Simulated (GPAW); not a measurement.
# Core-hole calculation of the N K edge in N on a B site in SiB6, part 2 of 3

What would an atomic-resolution core-loss or X-ray measurement see at and around this defect? System: N on a B site in SiB6.

GPAW 26.7.0; X-ray absorption from dipole matrix elements to empty bands, plane-wave PAW PBE.

So far. Step 3 (The field without a hole): The mesh shows no gap, so the system is treated as a metal and the core electron is put at the Fermi level (neutral cell).

### Step 5. Spectrum with XCH, N atom 5

The holes are 7.2 Å apart. In GPAW the data set carries the hole's charge, so charge=0 means a charged cell and charge=-1 a neutral one. The excited electron is kept in the cell, where it fills the lowest empty states and screens the hole. After the field has converged, empty bands are computed with the density fixed and the dipole matrix elements are summed.

The absorber has 1 B at 1.55 Å and 4 B at 1.68 Å (5-fold; the defect atom itself).

File xas.py:

```python
import numpy as np
from ase import Atoms
from ase.parallel import parprint, paropen
from gpaw import GPAW, PW, FermiDirac, Mixer, MixerDif, setup_paths
from gpaw.test import gen
setup_paths.insert(0, '.')
gen('N', name='fch1s', xcname='PBE', corehole=(1, 0, 1), write_xml=True)
from gpaw.mpi import world
world.barrier()

atoms = Atoms('Si4NB23',
    cell=[[4.13, 4.13, 4.13],
     [-4.13, 4.13, -4.13],
     [-4.13, -4.13, 4.13]],
    scaled_positions=[[0.9533567, 0, 0.8713054],
     [0.9536696, 0.582358, 0.4536377],
     [0.3713078, 0, 0.4533103],
     [0.3713117, 0.417642, 0.8712798],
     [0.6554864, 0, 0.1555099],
     [0.6755407, 0.5000006, 0.6755531],
     [0.1590808, 0, 0.6590785],
     [0.1755401, 0.4999994, 0.1755525],
     [0.3709446, 0, 0.8709649],
     [0.373918, 0.500003, 0.3739298],
     [0.8429575, 0, 0.3429816],
     [0.873915, 0.499997, 0.8739268],
     [0.6673868, 0.1493756, 0.0180295],
     [0.6687426, 0.6486573, 0.52009],
     [0.1433541, 0.1512471, 0.4920847],
     [0.175415, 0.6500471, 0.0253971],
     [0.5180112, 0.8506244, 0.8686539],
     [0.5253679, 0.3499529, 0.3753499],
     [0.992107, 0.8487529, 0.3408376],
     [0.0200853, 0.3513427, 0.8714327],
     [0.3686256, 0.850625, 0.0180271],
     [0.3714084, 0.3513421, 0.5200936],
     [0.8408223, 0.8487473, 0.4921191],
     [0.87533, 0.3499529, 0.0253865],
     [0.5180006, 0.149375, 0.1674021],
     [0.5253771, 0.6500471, 0.6754336],
     [0.992075, 0.1512527, 0.6433718],
     [0.0200663, 0.6486579, 0.1687515]],
    pbc=True)
atoms.calc = calc = GPAW(legacy_gpaw=True, mode=PW(450, force_complex_dtype=True), xc='PBE', setups={4: 'fch1s'},
    kpts={'size': (3, 3, 3), 'gamma': True}, occupations=FermiDirac(0.1),
    charge=-1, mixer=Mixer(0.1, 5, 50), maxiter=150,
    convergence={'density': 0.0001, 'eigenstates': 1e-6}, txt='scf.txt')
energy = atoms.get_potential_energy() + calc.get_reference_energy()
ef = calc.get_fermi_level()
out = dict(energy=energy, fermi=ef, forces=atoms.get_forces().tolist())
parprint(f'all-electron energy {energy:.4f} eV, Fermi level {ef:.4f} eV')
ev = np.array([[calc.get_eigenvalues(k, s) for k in range(len(calc.get_ibz_k_points()))] for s in range(calc.get_number_of_spins())])
out['homo'], out['lumo'], out['counts'] = ev[ev < ef].max(), ev[ev > ef].min(), sorted(set((ev < ef).sum((0, 2)).tolist()))
out['filled'] = (ev[:, 0] < ef).sum(1).tolist()

from ase.units import Ha
from gpaw.xas import dipole_matrix_elements
nb = int(calc.get_number_of_electrons() / 2) + 133
top, nb = nb, nb + 8 + nb // 12
nscf = calc.fixed_density(kpts={'size': (4, 4, 4), 'gamma': True}, nbands=nb,
    convergence={'bands': top, 'eigenstates': 5e-3}, maxiter=60, txt='nscf.txt')
cell = atoms.cell.array
ops = [cell.T @ U.T @ np.linalg.inv(cell.T) for U in nscf.wfs.kd.symmetry.op_scc]
E = np.arange(-6, 28, 0.1)
fwhm = np.interp(E, [4, 25], [0.9, 3.5])
Y, X, zero, highest = 0, 0, 1e9, 1e9
for spin in range(nscf.get_number_of_spins()):
    wfs = nscf.wfs
    mine = wfs.bd.get_slice()  # this rank's bands
    A = dipole_matrix_elements(wfs.setups[4])
    eps = np.zeros((wfs.kd.nibzkpts, nb))
    d = np.zeros((3, A.shape[1], wfs.kd.nibzkpts, nb), complex)
    for kpt in wfs.kpt_u:
        if kpt.s == spin and 4 in kpt.P_ani:
            eps[kpt.k, mine] = kpt.eps_n * Ha
            d[:, :, kpt.k, mine] = (kpt.weight * wfs.nspins / 2) ** 0.5 * np.inner(A, kpt.P_ani[4])
    world.sum(eps)
    world.sum(d)
    T = np.einsum('amkn,bmkn->abkn', d, d.conj()).real
    T = sum(np.einsum('ai,ijkn,bj->abkn', R, T, R) for R in ops) / len(ops)
    empty = eps > ef
    zero, highest = min(zero, eps[empty].min()), min(highest, eps[:, top - 1].min())
    lines = [(eps, T, empty)] if spin == 0 else lines + [(eps, T, empty)]
for eps, T, empty in lines:
    f = np.einsum('aakn->akn', T).reshape(3, -1)
    x = eps.ravel() - zero
    w = np.interp(x, E, fwhm) / 2.35482
    g = np.exp(-0.5 * ((E[:, None] - x) / w) ** 2) / (w * (2 * np.pi) ** 0.5)
    Y = Y + (f * empty.ravel()) @ g.T
    X = X + (f * ~empty.ravel()) @ g.T
out.update(E=E.round(2).tolist(), xas=Y.tolist(), xes=X.tolist(), zero=zero, valid=highest - zero, nk=len(eps), nb=nb)
for i in range(0, len(E), 10):
    parprint(f'{E[i]:7.2f}', *(f'{v:10.3e}' for v in Y[:, i]))
import json
with paropen('out.json', 'w') as f:
    json.dump(out, f)
```

Launch:

```bash
$ OMP_NUM_THREADS=1 mpirun -n 4 gpaw python xas.py
```

Numbers of over 12 decimals in the logs are rounded to 6 here.

The log of the run:

```text
Input parameters:
  charge: -1
  convergence: {density: 0.0001,
                eigenstates: 1e-06}
  kpts: {gamma: True,
         size: (3, 3, 3)}
  maxiter: 150
  mixer: {backend: pulay,
          beta: 0.1,
          method: separate,
          nmaxold: 5,
          weight: 50}
  mode: {ecut: 450.000000,
         force_complex_dtype: True,
         name: pw}
  occupations: {fixmagmom: False,
                name: fermi-dirac,
                width: 0.1}
  setups: {4: fch1s}
  xc: PBE

Initialize ...

[... PAW data sets ...]

Reference energy: -48005.099933  # eV

Spin-paired calculation

[... convergence settings ...]
Symmetries present (total): 1
  [... symmetry matrices ...]

27 k-points: 3 x 3 x 3 Monkhorst-Pack grid
14 k-points in the irreducible part of the Brillouin zone
       k-points in crystal coordinates                weights
   0:     0.00000000    0.00000000    0.00000000          1/27
   1:     0.00000000    0.00000000    0.33333333          2/27
   2:     0.00000000    0.33333333   -0.33333333          2/27
   3:     0.00000000    0.33333333    0.00000000          2/27
   4:     0.00000000    0.33333333    0.33333333          2/27
   5:     0.33333333   -0.33333333   -0.33333333          2/27
   6:     0.33333333   -0.33333333    0.00000000          2/27
   7:     0.33333333   -0.33333333    0.33333333          2/27
   8:     0.33333333    0.00000000   -0.33333333          2/27
   9:     0.33333333    0.00000000    0.00000000          2/27
          ...
  13:     0.33333333    0.33333333    0.33333333          2/27

Wave functions: Plane wave expansion
  Cutoff energy: 450.000 eV
  Number of coefficients (min, max): 6098, 6126
  Pulay-stress correction: 0.000000 eV/Ang^3 (de/decut=0.000000)
  Using FFTW library
  Wavefunction extrapolation:
    Improved wavefunction reuse through dual PAW basis

Occupation numbers: Fermi-Dirac:
  width: 0.1000  # eV

Eigensolver
   Davidson(niter=2)

Densities:
  Coarse grid: 35*35*35 grid
  Fine grid: 70*70*70 grid
  Total Charge: 0.000000

Density mixing:
  Method: separate
  Backend: pulay
  Linear mixing parameter: 0.1
  old densities: 5
  Width of damping distribution: 1.1
  Damping of long wavelength oscillations: 50

[... Hamiltonian set-up ...]
Number of atoms: 28
Number of atomic orbitals: 112
Number of bands in calculation: 59
Number of valence electrons: 91
Bands to converge: occupied

... initialized

Initializing position-dependent things.

Density initialized from atomic densities
Creating initial wave functions:
  59 bands from LCAO basis set

                      SiB

                 B     Si  B
                       B     B
              B  BBB       NB
          BSi B     Si  B
              B B
               B B
       B
                 B B
              B   B

Atomic positions and initial magnetic moments

Positions:
   0 Si     0.338872    0.338872    7.535854    ( 0.0000,  0.0000,  0.0000)
   1 Si    -0.340007    4.470270    3.407041    ( 0.0000,  0.0000,  0.0000)
   2 Si    -0.338670   -0.338670    3.405673    ( 0.0000,  0.0000,  0.0000)
   3 Si    -3.789730   -0.340007    3.407041    ( 0.0000,  0.0000,  0.0000)
   4 N      2.064903    2.064903    3.349415    ( 0.0000,  0.0000,  0.0000)
   5 B     -2.065054    2.064951    3.515015    ( 0.0000,  0.0000,  0.0000)
   6 B     -2.064991   -2.064991    3.378998    ( 0.0000,  0.0000,  0.0000)
[...]
25 B     -3.304428    2.064961    2.274654    ( 0.0000,  0.0000,  0.0000)
  26 B      0.815471    2.064818    6.129722    ( 0.0000,  0.0000,  0.0000)
  27 B     -3.293027    2.064887   -1.899140    ( 0.0000,  0.0000,  0.0000)

Unit cell:
           periodic     x           y           z      points  spacing
  1. axis:    yes    4.130000    4.130000    4.130000    35     0.1669
  2. axis:    yes   -4.130000    4.130000   -4.130000    35     0.1669
  3. axis:    yes   -4.130000   -4.130000    4.130000    35     0.1669

  Lengths:   7.153370   7.153370   7.153370
  Angles:  109.471221 109.471221 109.471221

Effective grid spacing dv^(1/3) = 0.1873

iter:   1  -208.006850
iter:   2  -195.124991   -0.81  -0.67
iter:   3  -186.904420   -0.93  -0.78
iter:   4  -184.795561   -1.05  -0.99
iter:   5  -184.677422   -2.08  -1.29
iter:   6  -184.586245   -2.41  -1.41
iter:   7  -184.586027   -2.73  -1.81
iter:   8  -184.577066c  -3.14  -2.15
iter:   9  -184.571901c  -4.18  -2.38
iter:  10  -184.571381c  -4.43  -2.50
iter:  11  -184.571136c  -4.39  -2.60
iter:  12  -184.570640c  -4.82  -3.05
iter:  13  -184.570597c  -6.45c -3.27
iter:  14  -184.570601c  -5.77  -3.34
iter:  15  -184.570569c  -6.15c -3.58
iter:  16  -184.570576c  -6.48c -3.80
iter:  17  -184.570570c  -7.68c -4.13c

Converged after 17 iterations.

Dipole moment: (9.900939, 9.901045, 3.923734) |e|*Ang

Energy contributions relative to reference atoms: (reference = -48005.099933)

Kinetic:       +171.436366
Potential:     -143.006731
External:        +0.000000
XC:            -212.697541
Entropy (-ST):   -0.199378
Local:           -0.202976
SIC:             +0.000000
--------------------------
Free energy:   -184.670259
Extrapolated:  -184.570570

Showing only first 2 kpts
 Kpt  Band  Eigenvalues  Occupancy
  0    43      5.53121    1.99999
  0    44      6.24156    1.98897
  0    45      6.24358    1.98875
  0    46      6.92731    0.31887

  1    43      5.18021    2.00000
  1    44      6.26903    1.98551
  1    45      6.81770    0.72419
[...]
Fermi level: 6.76107

No gap
No difference between direct/indirect transitions

Forces in eV/Ang:
  0 Si    0.13425    0.13431   -0.10320
  1 Si   -0.12998    0.13055   -0.09777
  2 Si   -0.13496   -0.13493   -0.10428
  3 Si    0.13280   -0.13224   -0.10674
  4 N     0.00275   -0.00044    3.51073
  5 B    -0.00012   -0.00025   -0.10201
  6 B    -0.00031   -0.00025    0.37985
[...]
25 B    -0.10811   -0.00062    0.30757
 26 B    -0.22985    0.00132   -0.07502
 27 B    -0.13515    0.00002    0.09595
Scalar-relativistic atomic PBE calculation for N (Nitrogen, Z=7)
Core hole in 1s state (1s occupation: 1.0)
300 radial gridpoints.
|------------------------------------------------|
|------------------------------------------------|
[... the atom generator's iteration count ...]

Energy contributions:
-------------------------
Kinetic:      +38.893141
XC:            -4.740592
Potential:    -73.160590
-------------------------
Total:        -39.008042

state      eigenvalue         ekin         rmax
-----------------------------------------------
1s^1.0 :   -16.784323    23.680985        0.144
2s^2.0 :    -1.344151     3.188451        0.910
2p^3.0 :    -0.921356     2.945085        0.787
-----------------------------------------------
(units: Bohr and Hartree)

Generating PAW setup
Kinetic energy of the core from tauc = 23.696066
Cutoffs:
rc(s)=1.140
rc(p)=1.000
rc(d)=1.090
rc(vbar)=1.120
rc(comp)=1.090
rc(nct)=1.140

Kinetic energy of the core states: 23.680985
Charge: 1.0
Core electrons: 1.0
Valence electrons: 5.0
Pseudo-core charge: 0.003697
Shape function alpha=8.417
Pseudo-electron charge 4.916039
state    eigenvalue         norm
--------------------------------
2s(2) :    -1.344151     1.101188
*s    :    -0.344151
2p(3) :    -0.921356     0.903322
*p    :     0.078644
*d    :     0.000000
--------------------------------

Diagonalizing with gridspacing h=0.050

state   all-electron     PAW
-------------------------------
2s:      -1.344151    -1.345632
2p:      -0.921356    -0.925433
*d:                   -0.065555
*f:                   -0.013847
-------------------------------
all-electron energy -48189.6705 eV, Fermi level 6.7611 eV
[...]
25.00  5.742e-05  5.760e-05  5.537e-05
  26.00  6.080e-05  6.116e-05  5.715e-05
  27.00  6.326e-05  6.365e-05  5.302e-05
```

The job ended after 5 min (4 MPI ranks of Arm Neoverse V1, shared host; peak memory 0.7 GiB; 20 min of CPU time).

The N K spectrum, N atom 5, excited-electron core hole (neutral cell) (energy from the lowest empty level; intensity scaled to a mean of 1 over the first 20 eV):

```csv
E (eV),isotropic,ε ∥ x,ε ∥ z
-2.0,0.00,0.00,0.00
-0.5,0.07,0.09,0.01
1.0,1.05,1.46,0.24
2.5,1.22,1.53,0.61
4.0,1.74,1.78,1.67
5.5,1.72,0.92,3.31
7.0,1.44,1.40,1.52
8.5,1.24,0.96,1.80
10.0,1.20,1.01,1.59
11.5,0.98,1.01,0.93
13.0,0.75,0.73,0.79
14.5,0.65,0.57,0.81
16.0,0.51,0.39,0.77
17.5,0.38,0.19,0.77
19.0,0.36,0.24,0.61
20.5,0.43,0.36,0.58
22.0,0.42,0.42,0.44
```

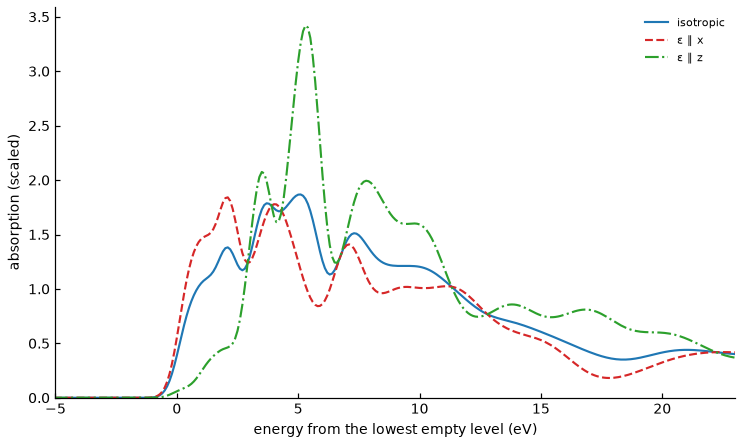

The N K edge, N atom 5, excited-electron core hole (neutral cell): main maxima at 3.7, 5.1 and 7.3 eV.

Main maxima below 22 eV (height): 2.1 eV (1.38), 3.7 eV (1.79), 5.1 eV (1.87), 7.3 eV (1.51) and 21.0 eV (0.44). A K edge sees empty p states on the absorber.

The total-energy difference is 408.38 eV. One term is added: -7.82 eV, since the hole is spin-paired here and a spin-polarised one costs that much less in the free atom (computed apart). The photon energy is then 400.56 eV. The functional leaves an error of a few eV in such absolute values.

### Step 6. Reference energy of the cell

The absorbing element, whose data set is made anew, changes for the next run, so it gets a reference energy of its own.

File scf.py:

```python
import numpy as np
from ase import Atoms
from ase.parallel import parprint, paropen
from gpaw import GPAW, PW, FermiDirac, Mixer, MixerDif, setup_paths
from gpaw.test import gen
setup_paths.insert(0, '.')
gen('B', name='nch1s', xcname='PBE', corehole=(1, 0, 0), write_xml=True)
from gpaw.mpi import world
world.barrier()

atoms = Atoms('Si4NB23',
    cell=[[4.13, 4.13, 4.13],
     [-4.13, 4.13, -4.13],
     [-4.13, -4.13, 4.13]],
    scaled_positions=[[0.9533567, 0, 0.8713054],
     [0.9536696, 0.582358, 0.4536377],
     [0.3713078, 0, 0.4533103],
     [0.3713117, 0.417642, 0.8712798],
     [0.6554864, 0, 0.1555099],
     [0.6755407, 0.5000006, 0.6755531],
     [0.1590808, 0, 0.6590785],
     [0.1755401, 0.4999994, 0.1755525],
     [0.3709446, 0, 0.8709649],
     [0.373918, 0.500003, 0.3739298],
     [0.8429575, 0, 0.3429816],
     [0.873915, 0.499997, 0.8739268],
     [0.6673868, 0.1493756, 0.0180295],
     [0.6687426, 0.6486573, 0.52009],
     [0.1433541, 0.1512471, 0.4920847],
     [0.175415, 0.6500471, 0.0253971],
     [0.5180112, 0.8506244, 0.8686539],
     [0.5253679, 0.3499529, 0.3753499],
     [0.992107, 0.8487529, 0.3408376],
     [0.0200853, 0.3513427, 0.8714327],
     [0.3686256, 0.850625, 0.0180271],
     [0.3714084, 0.3513421, 0.5200936],
     [0.8408223, 0.8487473, 0.4921191],
     [0.87533, 0.3499529, 0.0253865],
     [0.5180006, 0.149375, 0.1674021],
     [0.5253771, 0.6500471, 0.6754336],
     [0.992075, 0.1512527, 0.6433718],
     [0.0200663, 0.6486579, 0.1687515]],
    pbc=True)
atoms.calc = calc = GPAW(legacy_gpaw=True, mode=PW(450, force_complex_dtype=True), xc='PBE', setups={16: 'nch1s'},
    kpts={'size': (3, 3, 3), 'gamma': True}, occupations=FermiDirac(0.1),
    charge=0, mixer=Mixer(0.1, 5, 50), maxiter=150,
    convergence={'density': 0.0001, 'eigenstates': 1e-6}, txt='scf.txt')
energy = atoms.get_potential_energy() + calc.get_reference_energy()
ef = calc.get_fermi_level()
out = dict(energy=energy, fermi=ef, forces=atoms.get_forces().tolist())
parprint(f'all-electron energy {energy:.4f} eV, Fermi level {ef:.4f} eV')
ev = np.array([[calc.get_eigenvalues(k, s) for k in range(len(calc.get_ibz_k_points()))] for s in range(calc.get_number_of_spins())])
out['homo'], out['lumo'], out['counts'] = ev[ev < ef].max(), ev[ev > ef].min(), sorted(set((ev < ef).sum((0, 2)).tolist()))
out['filled'] = (ev[:, 0] < ef).sum(1).tolist()
import json
with paropen('out.json', 'w') as f:
    json.dump(out, f)
```

Launch:

```bash
$ OMP_NUM_THREADS=1 mpirun -n 4 gpaw python scf.py
```

The log of the run:

```text
Input parameters:
  convergence: {density: 0.0001,
                eigenstates: 1e-06}
  kpts: {gamma: True,
         size: (3, 3, 3)}
  maxiter: 150
  mixer: {backend: pulay,
          beta: 0.1,
          method: separate,
          nmaxold: 5,
          weight: 50}
  mode: {ecut: 450.000000,
         force_complex_dtype: True,
         name: pw}
  occupations: {fixmagmom: False,
                name: fermi-dirac,
[...]
--------------------------------
2s(2) :    -0.347030     1.005232
*s    :     0.652970
2p(1) :    -0.132526     0.982729
*p    :     0.867474
*d    :     0.000000
--------------------------------

Diagonalizing with gridspacing h=0.050

state   all-electron     PAW
-------------------------------
2s:      -0.347030    -0.347449
2p:      -0.132526    -0.132867
*d:                    0.040435
*f:                    0.071313
-------------------------------
all-electron energy -48598.0466 eV, Fermi level 6.6546 eV
[key lines of the parts left out:]
Converged after 17 iterations.
Dipole moment: (9.721158, 9.721135, 4.009021) |e|*Ang
Free energy:   -172.752429
Fermi level: 6.65464
```

Run time: 62 s. Hardware: 4 MPI ranks; peak memory 0.38 GiB.

Reference energy: -48598.047 eV with the cores included.

(Part 2 of 3 ends here.)

[Banner, clock and machine lines of the logs are left out without a mark of their own.]

[Logs are printed without paths, hosts, clocks, repeated set-up lines and the standing remarks that a program may print on its own settings, such as how far it seeks lower states.]

[Hosts, paths, dates, database ids (printed as entryN), source tags and the programs' standing remarks are cut or masked in the printed files.]

[Lists of maxima count a maximum above −3 eV only where it reaches 4 % of the highest in the window and stands out from its surroundings by 2 % of it (1.5 % where it reaches 55 %); shoulders and weaker maxima are passed over, and of the rest the first, up to two pre-edge ones and the few strongest are named.]
